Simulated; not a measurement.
**Run report: TaN, single-point calculation**

TaN (2 atoms in the cell), computed with DFT PBE, scalar-relativistic, plane waves, PAW, no spin polarisation.

The structure derives from an entry of the Crystallography Open Database. It belongs to a series of runs on one base structure; here: the second end member. Figures and captions count atoms from 1; the log counts them from 0 in places.

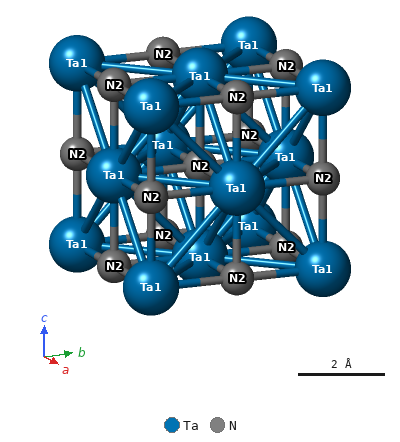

*The structure as given in the input (ball-and-stick view of the cell 4 times as large as that of the calculation, set on its symmetry axes, seen slightly off an axis; atoms are numbered from 1 in the order of the input).*

Near neighbours in the crystal (not all of them lie inside the picture): Ta has 6 N at 2.19 Å and 12 Ta at 3.10 Å; N has 6 Ta at 2.19 Å.

## Summary

```json
{"quantity": "outcome", "value": "converged"}
{"quantity": "space group (tolerance 0.01 Å)", "value": "Fm-3m (225)"}
{"quantity": "electrons treated", "value": "18"}
{"quantity": "free energy", "value": "−10317.8842 eV"}
{"quantity": "Fermi energy", "value": "21.945 eV"}
{"quantity": "gap on the k-point mesh", "value": "none (metallic)"}
{"quantity": "pressure", "value": "7.34 GPa"}
{"quantity": "largest force (length of the vector)", "value": "under 0.001 eV/Å"}
{"quantity": "hardware", "value": "2 threads of Arm Neoverse V1, 112 GiB of memory available, shared host"}
{"quantity": "wall time", "value": "0.66 s (CPU time 1.1 s)"}
{"quantity": "peak memory", "value": "0.27 GiB"}
```

## Notes

Spin–orbit coupling is left out, which matters for Ta. The cell is under a pressure of 7.3 GPa at this level, so it is not at its equilibrium volume.

## Input file
```yaml
crystal:
  lattice:
    - [0.0, 2.1933116124, 2.1933116124]
    - [2.1933116124, 0.0, 2.1933116124]
    - [2.1933116124, 2.1933116124, 0.0]
  atoms:
    - { symbol: Ta, position: [0.0, 0.0, 0.0] }
    - { symbol: "N", position: [0.5, 0.5, 0.5] }
basis:
  ecutwfc: 420
kpoints:
  mp_grid: { grid: [8, 8, 8] }
hamiltonian:
  xc: pbe
scf:
  occupations: { method: gaussian, width: 0.1 }
output:
  forces: true
  stress: true
  eigenvalues: true
```

Launch command:
```bash
dft run input.yaml --threads 2 --pin off --max-ram 5120MiB --backend cpu --events-out ev --progress --plain --runs-dir out
```

## The program's output
```
Engine: dft, aarch64-unknown-linux-gnu
Pseudopotentials: kind: paw
Pseudopotential: Ta, paw, valence charge 13, recommended cutoff 420 eV (normal), Ta.paw
Pseudopotential: N, paw, valence charge 5, recommended cutoff 420 eV (normal), N.paw
Functional definition: PBE
  parameter kappa = 0.804
  parameter beta = 0.06672455060314922
  exchange = pbe_x(kappa = kappa, mu = beta*pi^2/3)
  correlation = pbe_c(beta = beta)
Crystal: 2 atoms, lattice volume = 21.102 Å³
Basis set: ecut = 420 eV, 411 PW (Γ), exchange–correlation on 48×48×48 points (8 copies of the dense FFT grid, shifted against one another)
Bands: 13, of which v1, the nominal top of the filled ones, is band 9 counted from 1 (8 counted from 0)
Symmetry: 48 space group operations
Space group: Fm-3m (ITA 225), of the structure as read, at distance tolerance 2.8e-5 Å
k-points: 29 of 512
Non-local potential: Ta, projectors of the file, l = 0: 3, l = 1: 2, l = 2: 2, l = 3: 1
Non-local potential: N, projectors of the file, l = 0: 2, l = 1: 2, l = 2: 1
PAW form: soft (Blöchl's): semilocal exchange-correlation on the pseudo side does not see the compensation charge
PAW one-centre angular grid: Ta, 590 points (default); XC on 64 Gauss nodes
PAW one-centre angular grid: N, 110 points (default); XC on 64 Gauss nodes
Initial density: superposition of atomic densities (neutral atoms: chi_scale 0, normalization atom), corrected by the library's trained network
Initial wavefunctions: pseudopotential atomic-orbital guess
Functional: x = pbe(κ = 0.804, μ = 0.2195149727645171), c = pbe(β = 0.06672455060314922)
SCF iter   1: F=—  HF=-10317.884565 eV  |F-HF|=—  |Δ(HF+E_count)|=         —  Δρ=1.97e-3  dr2=5.38e-4  ethr=1.77e-3  ⟨swp⟩=5.4  Hψ=4481  notcnv=0  defer=15
automatic band count: the SCF goes on with 17 bands, as 13 were too few: the levels above may hold too much charge
preconditioner: auto → none  [metal: Δε(μ)=0.101 eV  Ē_g=15.637 eV  σ=0.100 eV  W_gap=0.50  n_scr=8 (ndim 8)  ℏωp=25.6 eV  f_vac=0.000  D(μ)=0.64/eV (n_scr^D=0)  sad-step TF]
SCF iter   2: F=—  HF=-10317.884072 eV  |F-HF|=—  |Δ(HF+E_count)|=   4.92e-4  Δρ=1.16e-3  dr2=2.05e-4  ethr=2.99e-6  ⟨swp⟩=2.4  Hψ=874  notcnv=0  defer=15
SCF iter   3: F=—  HF=-10317.884167 eV  |F-HF|=—  |Δ(HF+E_count)|=   9.45e-5  Δρ=3.28e-4  dr2=1.82e-5  ethr=1.14e-6  ⟨swp⟩=2.4  Hψ=636  notcnv=0  defer=15
SCF iter   4: F=—  HF=-10317.884160 eV  |F-HF|=—  |Δ(HF+E_count)|=   7.00e-6  Δρ=1.68e-4  dr2=4.33e-6  ethr=1.01e-7  ⟨swp⟩=1.0  Hψ=427  notcnv=0  defer=15
iter 5 did not close the SCF: its close was put off for the readings that it lacked (scf_convergence_deferred on its scf_iter line)
SCF iter   5: F=-10317.884159 eV  HF=-10317.884159 eV  |F-HF|=3.50e-8  |Δ(HF+E_count)|=   5.45e-7  Δρ=1.94e-5  dr2=6.04e-8  ethr=2.41e-8  ⟨swp⟩=1.9  Hψ=489  notcnv=0  defer=15
SCF iter   6: F=-10317.884159 eV  HF=-10317.884159 eV  |F-HF|=7.63e-9  |Δ(HF+E_count)|=   9.26e-9  Δρ=1.05e-5  dr2=1.18e-8  ethr=3.36e-10  ⟨swp⟩=5.5  Hψ=2122  notcnv=0
SCF 1 converged in 6 iterations: F = -10317.884159 eV  dr2 = 1.18e-8
  greatest PAW one-centre occupation: 0.999 electrons in one spin orbital (limit 2), on the Ta atom at site 0 (counted from 0), in its partial waves of l = 0
```

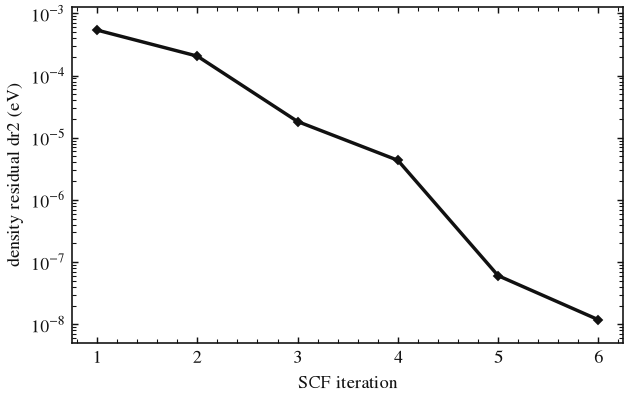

*Convergence of the self-consistent field: density residual dr2 against the SCF iteration.*

The residual falls at every step.

```
SCF converged after 6 iterations
Free energy (F): -10317.884159 eV
Harris-Foulkes:  -10317.884159 eV  (|F-HF|=7.63e-9)
Internal energy: -10317.880973 eV  (E = F + TS)
E sigma→0 (E₀):  -10317.882566 eV
Entropy (-TS):   -0.003187 eV (-1.593 meV/atom)
Fermi energy:    21.945458 eV
--- Per-component energies (eV) ---
  E_band       = -41.103832
  E_kinetic    = 502.108393
  E_local      = -578.210154  (includes V_loc(G=0)·N_el)
  E_nonlocal   = 60.137826
  E_hartree    = 195.412514
  E_xc         = -280.430475
  E_vxc        = -283.053057  (∫ρ·V_xc dr)
  E_paw        = -8524.494449  (= ΣΔE_a)
  E_vpaw       = -132.912245  (= ΣTr[D̂ρ^β])
  E_aug_tail   = 0.000252  (compensation charges beyond the density's cutoff)
  E_ewald      = -1692.404879
  E_smearing   = -0.003187  (= −TS)
  E_closure    = 0.000000  (closes the sum)
  Σ components = -10317.884159   (vs F -10317.884159, Δ=0.00e0)
--- Forces (eV/Å), atoms counted from 1 ---
  atom   1  Ta    -0.00000000    -0.00000000     0.00000000
  atom   2  N      0.00000000    -0.00000000    -0.00000000
  max |Σ_I F_I| component: 6.97e-30 eV/Å
--- Stress (GPa, compression-positive) ---
        7.344804      -0.000000       0.000000
       -0.000000       7.344804       0.000000
        0.000000       0.000000       7.344804
  P = ⅓ Tr σ = 7.3448 GPa (73.448 kbar)
--- Band table (eV; the first three rows and the last of 29) ---
  k-point 0: bands = ["-47.5566", "-13.8051", "-13.8051", "-13.8051", "2.9795", "18.0386", "18.0386", "18.0386", "19.7709", "19.7709", "19.7709", "21.9754", "21.9754", "23.4542", "31.0606", "46.1009", "46.1009"]
  k-point 1: bands = ["-47.5480", "-13.9435", "-13.8176", "-13.8176", "3.3510", "16.4881", "16.9881", "16.9881", "20.3012", "20.3012", "20.3351", "23.3249", "23.3249", "24.4887", "32.1737", "42.3253", "43.7043"]
  k-point 2: bands = ["-47.5273", "-14.2636", "-13.8474", "-13.8474", "4.3109", "14.1843", "15.5503", "15.5503", "21.1151", "21.5029", "21.5029", "25.8465", "25.8465", "26.3044", "34.1473", "39.1635", "39.5521"]
  k-point 28: bands = ["-47.4784", "-14.3294", "-14.3294", "-14.1245", "4.8919", "14.3859", "15.0670", "15.0670", "21.6996", "21.6996", "25.5113", "26.0300", "26.5001", "31.9173", "33.8574", "33.8574", "37.1662"]
```

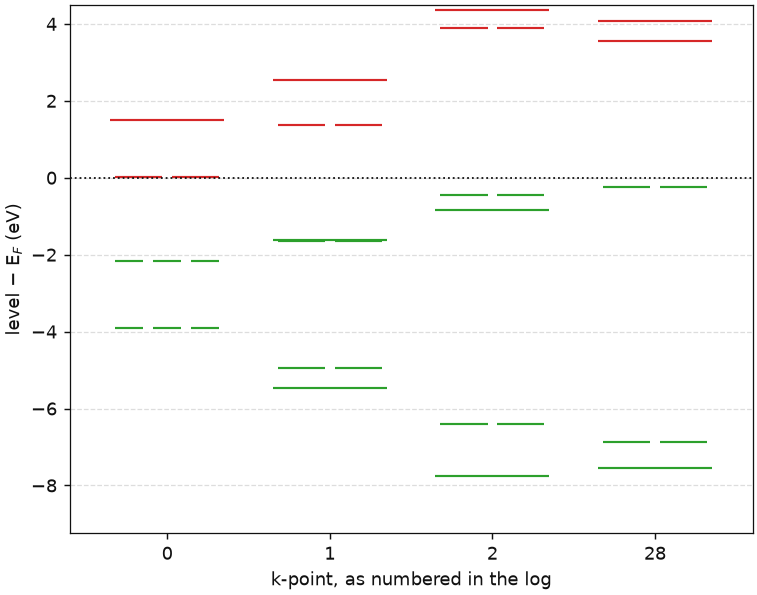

*Kohn–Sham levels near the Fermi level (dotted) at the few k-points that the log prints; levels within 0.02 eV of each other stand side by side.*

The system is metallic on the full mesh.
